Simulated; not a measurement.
**GaBH (sextet): correlated methods under varied settings**

Aim: run GaBH (sextet) at one geometry under a spread of methods and options, and see what each costs and gives.

Computed with an electronic-structure code, Gaussian basis. Level: the settings change from run to run.

17 further runs of the same task are left out: 5 that didn't finish, 12 set aside as unsound or not needed. Runs told in other sessions of the task aren't counted.

## Step 1: The geometry

The geometry is a PBE0/def2-TZVP stationary point (not a proven minimum) of the parent state, kept for this charge and spin. No spin-orbit coupling is included. The filled d shell of Ga may be among the frozen orbitals whatever the setting's name suggests.

3 atoms, charge 0, spin multiplicity 6.

Atoms are counted from 1 here; the program's logs count them from 0.

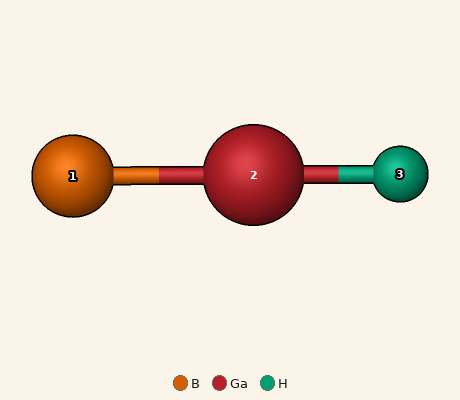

The geometry (boron orange, gallium red, hydrogen teal); atoms are numbered from 1 in the order of the file.

## Step 2: CCSD(T) on UHF/6-31G

Input file in.yaml:

```yaml
crystal:
  periodic: [false, false, false]
  atoms:
    - {symbol: B, position_ang: [0.000000, 0.000000, 1.782800]}
    - {symbol: Ga, position_ang: [0.000000, 0.000000, -0.119700]}
    - {symbol: H, position_ang: [0.000000, 0.000000, -1.663100]}
basis:
  gaussian: {orbitals: 6-31G}
magnetization: {spin_polarized: true, initial_magnetization: 5}
correlation: {method: ccsd_t, electrons: all}
scf: {lower_state_search: light}
```

Launch:

```bash
dft run in.yaml --threads 1 --pin off --events-out ev --progress --plain --max-ram 2393MiB
```

Output (excerpt; [...] marks lines left out):

```text
Functional definition: HF
  name "HF"
  cite "Fock, Z. Phys. 61, 126 (1930) doi:10.1007/BF01340294"
  parent pbe
[...]
410 factors; integrals over basis functions are off by at most 5.7e-4 eV
[...]
mean field -53002.33363308 eV, -1947.7998347435 hartree, gradient 1.2e-6 eV, S^2 8.751782; 12 other end points of the search recorded, 0 dependent functions left out
determinant -53002.33363308 eV, -1947.7998347435 hartree, with singles and doubles -53009.17176533 eV, -1948.0511314687 hartree
determinant -53001.72960841 eV, -1947.7776372466 hartree, with singles and doubles -53009.04354570 eV, -1948.0464194841 hartree
determinant -53002.33363308 eV, -1947.7998347435 hartree, with singles and doubles -53009.18296973 eV, -1948.0515432229 hartree
determinant -53001.72960841 eV, -1947.7776372466 hartree, with singles and doubles -53009.04779058 eV, -1948.0465754808 hartree
reference -53002.33363308 eV, -1947.7998347435 hartree; 21, 16 occupied and 19, 24 virtual orbitals, 410 factors
second order -6.97412048 eV of doubles, -0.00000000 eV of singles
cycle   1  -6.84934133 eV  change   -4.7e-6 eV  update   4.6e-6
perturbative correction -0.14738286 eV, -0.0054162203 hartree
Total energy: -53009.33035727 eV, -1948.0569596152 hartree
```

It took 21 s on 1 thread of AMD EPYC 7B13, shared host.

From the report: ⟨S²⟩ of the determinant 8.752 (pure sextet: 8.75); correlation -6.9967 eV; T1 0.026; largest double amplitude 0.09.

## Step 3: CCSD on ROHF/def2-mTZVP

Input file in.yaml:

```yaml
crystal:
  periodic: [false, false, false]
  atoms:
    - {symbol: B, position_ang: [0.000000, 0.000000, 1.782800]}
    - {symbol: Ga, position_ang: [0.000000, 0.000000, -0.119700]}
    - {symbol: H, position_ang: [0.000000, 0.000000, -1.663100]}
basis:
  gaussian: {orbitals: def2-mTZVP}
magnetization: {spin_polarized: false, initial_magnetization: 5}
hamiltonian: {pseudopotentials: {relativity: none}}
correlation: {method: ccsd, electrons: valence}
accuracy: high
```

Launched as before.

Output (excerpt; [...] marks lines left out):

```text
Functional definition: HF
  name "HF"
  cite "Fock, Z. Phys. 61, 126 (1930) doi:10.1007/BF01340294"
  parent pbe
[...]
990 factors; integrals over basis functions are off by at most 4.4e-9 eV
[...]
mean field -53011.70089317 eV, -1948.1440752027 hartree, gradient 2.3e-8 eV, S^2 8.750000; 11 other end points of the search recorded, 0 dependent functions left out
[...]
determinant -53011.70089317 eV, -1948.1440752027 hartree, with singles and doubles -53017.25644809 eV, -1948.3482380802 hartree
determinant -53011.04566858 eV, -1948.1199961431 hartree, with singles and doubles -53016.90949965 eV, -1948.3354879601 hartree
determinant -53011.70089317 eV, -1948.1440752027 hartree, with singles and doubles -53017.26988370 eV, -1948.3487318297 hartree
determinant -53011.04566858 eV, -1948.1199961431 hartree, with singles and doubles -53016.91863282 eV, -1948.3358235979 hartree
10 core orbitals not correlated: weight in the atoms' cores, before any rotation towards them, 1.000 or more for the frozen orbitals, at most 0.000 for the correlated occupied ones
reference -53011.70089317 eV, -1948.1440752027 hartree; 11, 6 occupied and 37, 42 virtual orbitals, 990 factors
second order -5.03749632 eV of doubles, -0.03116801 eV of singles
cycle   1  -5.56899037 eV  change    1.6e-7 eV  update   2.9e-6
[...]
cycle  15  -5.56899169 eV  change  -6.9e-10 eV  update  4.6e-10
Total energy: -53017.26988486 eV, -1948.3487318723 hartree
```

Run time: 36 s. Hardware: 1 thread of AMD EPYC 7B13, shared host.

From the report: correlation -5.5690 eV; T1 0.053; largest double amplitude 0.10.

## Step 4: BCCD on ROHF/6-31G

Input file in.yaml:

```yaml
crystal:
  periodic: [false, false, false]
  atoms:
    - {symbol: B, position_ang: [0.000000, 0.000000, 1.782800]}
    - {symbol: Ga, position_ang: [0.000000, 0.000000, -0.119700]}
    - {symbol: H, position_ang: [0.000000, 0.000000, -1.663100]}
basis:
  gaussian: {orbitals: 6-31G}
magnetization: {spin_polarized: false, initial_magnetization: 5}
correlation: {method: bccd, electrons: all}
scf: {lower_state_search: light}
```

Same command.

Output (excerpt; [...] marks lines left out):

```text
Functional definition: HF
  name "HF"
  cite "Fock, Z. Phys. 61, 126 (1930) doi:10.1007/BF01340294"
  parent pbe
[...]
410 factors; integrals over basis functions are off by at most 5.7e-4 eV
[...]
mean field -53002.31381833 eV, -1947.7991065649 hartree, gradient 1.4e-6 eV, S^2 8.750000; 15 other end points of the search recorded, 0 dependent functions left out
[...]
determinant -53002.31381833 eV, -1947.7991065649 hartree, with singles and doubles -53009.16926869 eV, -1948.0510397189 hartree
determinant -53001.64097980 eV, -1947.7743802051 hartree, with singles and doubles -53009.04414775 eV, -1948.0464416092 hartree
determinant -52999.10948070 eV, -1947.6813493292 hartree, with singles and doubles -53005.77087926 eV, -1947.9261512109 hartree
determinant -53002.31381833 eV, -1947.7991065649 hartree, with singles and doubles -53009.18096409 eV, -1948.0514695169 hartree
determinant -53001.64097980 eV, -1947.7743802051 hartree, with singles and doubles -53009.04852247 eV, -1948.0466023773 hartree
reference -53002.31381833 eV, -1947.7991065649 hartree; 21, 16 occupied and 19, 24 virtual orbitals, 410 factors
second order -6.96703257 eV of doubles, -0.01324922 eV of singles
cycle   1  -6.87739736 eV  change   -1.0e-2 eV  update   2.9e-2
[...]
cycle  11  -6.85514714 eV  change    7.4e-6 eV  update   1.9e-5
Total energy: -53009.16896546 eV, -1948.0510285755 hartree
```

Wall time 19 s (1 thread of AMD EPYC 7B13, shared host).

From the report: correlation -6.8551 eV; largest double amplitude 0.09.

## Step 5: NEVPT2(5,9)/cc-pVDZ

in.yaml, as its differences from that of step 4:

```diff
@@ -7,5 +7,5 @@
 basis:
-  gaussian: {orbitals: 6-31G}
+  gaussian: {orbitals: cc-pVDZ}
 magnetization: {spin_polarized: false, initial_magnetization: 5}
-correlation: {method: bccd, electrons: all}
-scf: {lower_state_search: light}
+correlation: {method: sc_nevpt2, electrons: valence, active_space: {window: {electrons: 5, orbitals: 9}, states: [{multiplicity: 6, weights: [1, 1]}], root: 0}}
+output: {forces: true}
```

Launched as before.

Output (excerpt; [...] marks lines left out):

```text
Functional definition: HF
  name "HF"
  cite "Fock, Z. Phys. 61, 126 (1930) doi:10.1007/BF01340294"
  parent pbe
[...]
869 factors; integrals over basis functions are off by at most 2.3e-7 eV
[...]
mean field -53010.83459554 eV, -1948.1122393520 hartree, gradient 2.4e-6 eV, S^2 8.750000; 10 other end points of the search recorded, 0 dependent functions left out
reference -53010.83459554 eV, -1948.1122393520 hartree; 21, 16 occupied and 25, 30 virtual orbitals, 869 factors
state -53011.15354571 eV, -1948.1239605546 hartree
state -53011.15354571 eV, -1948.1239605546 hartree
state -53011.15354571 eV, -1948.1239605546 hartree; corrected -53013.06400791 eV, -1948.1941687454 hartree
state -53011.15354571 eV, -1948.1239605546 hartree; corrected -53013.06400791 eV, -1948.1941687454 hartree
[...]
Total energy: -53013.06400791 eV, -1948.1941687454 hartree
Atom 0 at     0.000000     0.000000     1.782800 Å, force     0.000000     0.000000     4.621560 eV/Å
Atom 1 at     0.000000     0.000000    -0.119700 Å, force    -0.000000     0.000000    -4.622006 eV/Å
Atom 2 at     0.000000     0.000000    -1.663100 Å, force     0.000000    -0.000000     0.000446 eV/Å
Dipole moment:     0.000000     0.000000    -0.274064 e Å
```

Run time: 17 s. Hardware: 1 thread of AMD EPYC 7B13, shared host.

From the report: 33 determinants; active occupations (of the averaged states) 1.00, 0.99, 0.99, 0.99, 0.50, 0.50, 0.01, 0.01, 0.01.

## Step 6: BCCD on ROHF/6-31G

Input file in.yaml:

```yaml
crystal:
  periodic: [false, false, false]
  atoms:
    - {symbol: B, position_ang: [0.000000, 0.000000, 1.782800]}
    - {symbol: Ga, position_ang: [0.000000, 0.000000, -0.119700]}
    - {symbol: H, position_ang: [0.000000, 0.000000, -1.663100]}
basis:
  gaussian: {orbitals: 6-31G}
magnetization: {spin_polarized: false, initial_magnetization: 5}
hamiltonian: {pseudopotentials: {relativity: none}}
correlation: {method: bccd, electrons: valence}
accuracy: high
```

The command is unchanged.

Output (excerpt; [...] marks lines left out):

```text
Functional definition: HF
  name "HF"
  cite "Fock, Z. Phys. 61, 126 (1930) doi:10.1007/BF01340294"
  parent pbe
[...]
692 factors; integrals over basis functions are off by at most 4.2e-9 eV
[...]
mean field -53002.31417983 eV, -1947.7991198500 hartree, gradient 1.8e-9 eV, S^2 8.750000; 12 other end points of the search recorded, 0 dependent functions left out
[...]
determinant -53002.31417983 eV, -1947.7991198500 hartree, with singles and doubles -53008.02110135 eV, -1948.0088453474 hartree
determinant -53001.64138169 eV, -1947.7743949743 hartree, with singles and doubles -53007.88536615 eV, -1948.0038571710 hartree
determinant -53002.31417983 eV, -1947.7991198500 hartree, with singles and doubles -53008.03049227 eV, -1948.0091904575 hartree
determinant -53001.64138169 eV, -1947.7743949743 hartree, with singles and doubles -53007.88743859 eV, -1948.0039333315 hartree
10 core orbitals not correlated: weight in the atoms' cores, before any rotation towards them, 1.000 or more for the frozen orbitals, at most 0.000 for the correlated occupied ones
reference -53002.31417983 eV, -1947.7991198500 hartree; 11, 6 occupied and 19, 24 virtual orbitals, 692 factors
second order -5.58135877 eV of doubles, -0.01271778 eV of singles
cycle   1  -5.73327421 eV  change   -1.7e-2 eV  update   2.9e-2
[...]
cycle  26  -5.71113062 eV  change  -2.4e-10 eV  update   1.5e-9
Total energy: -53008.02531045 eV, -1948.0090000289 hartree
```

Wall time 19 s (1 thread of AMD EPYC 7B13, shared host).

From the report: correlation -5.7111 eV; largest double amplitude 0.09.

## Step 7: CISD/def2-SVP

Input file in.yaml:

```yaml
crystal:
  periodic: [false, false, false]
  atoms:
    - {symbol: B, position_ang: [0.000000, 0.000000, 1.782800]}
    - {symbol: Ga, position_ang: [0.000000, 0.000000, -0.119700]}
    - {symbol: H, position_ang: [0.000000, 0.000000, -1.663100]}
basis:
  gaussian: {orbitals: def2-SVP, fitting: {mean_field: def2-universal-jkfit}}
magnetization: {spin_polarized: false, initial_magnetization: 5}
correlation: {active_space: {ras: {orbitals: [6, 5, 30], electrons: 17, max_holes: 2, max_particles: 2}, fixed_orbitals: true}}
accuracy: high
scf: {lower_state_search: light}
```

Same command.

Output (excerpt; [...] marks lines left out):

```text
Functional definition: HF
  name "HF"
  cite "Fock, Z. Phys. 61, 126 (1930) doi:10.1007/BF01340294"
  parent pbe
[...]
359 factors; integrals over basis functions are off by at most 3.5e-1 eV
[...]
mean field -53004.43906756 eV, -1947.8772080337 hartree, gradient 2.8e-8 eV, S^2 8.750000; 10 other end points of the search recorded, 0 dependent functions left out
reference -53004.43906756 eV, -1947.8772080337 hartree; 21, 16 occupied and 30, 35 virtual orbitals, 359 factors
state -53010.02078148 eV, -1948.0823322368 hartree
Total energy: -53010.02078148 eV, -1948.0823322368 hartree
```

It took 86 s on 1 thread of AMD EPYC 7B13, shared host.

From the report: 409,971 determinants.

## Step 8: The runs in one table

```tsv
level	correlated	functions	energy (eV)	time
CCSD(T) on UHF/6-31G	all	40	-53009.3304	21 s
CCSD on ROHF/def2-mTZVP	valence	58	-53017.2699	36 s
BCCD on ROHF/6-31G	all	40	-53009.1690	19 s
NEVPT2(5,9)/cc-pVDZ (lowest root of an average)	valence	46	-53013.0640	17 s
BCCD on ROHF/6-31G	valence	40	-53008.0253	19 s
CISD/def2-SVP	valence	51	-53010.0208	86 s
```

## Step 9: Results

| quantity | value |
| --- | --- |
| runs | 6 |
| quickest | NEVPT2(5,9)/cc-pVDZ (lowest root of an average), 17 s |
| slowest | CISD/def2-SVP, 86 s |

Total energies in different bases, with other cores or another treatment of relativity can't be set against each other. CISD/def2-SVP took 5 times as long as NEVPT2(5,9)/cc-pVDZ (lowest root of an average); the jobs differ in more than the method.
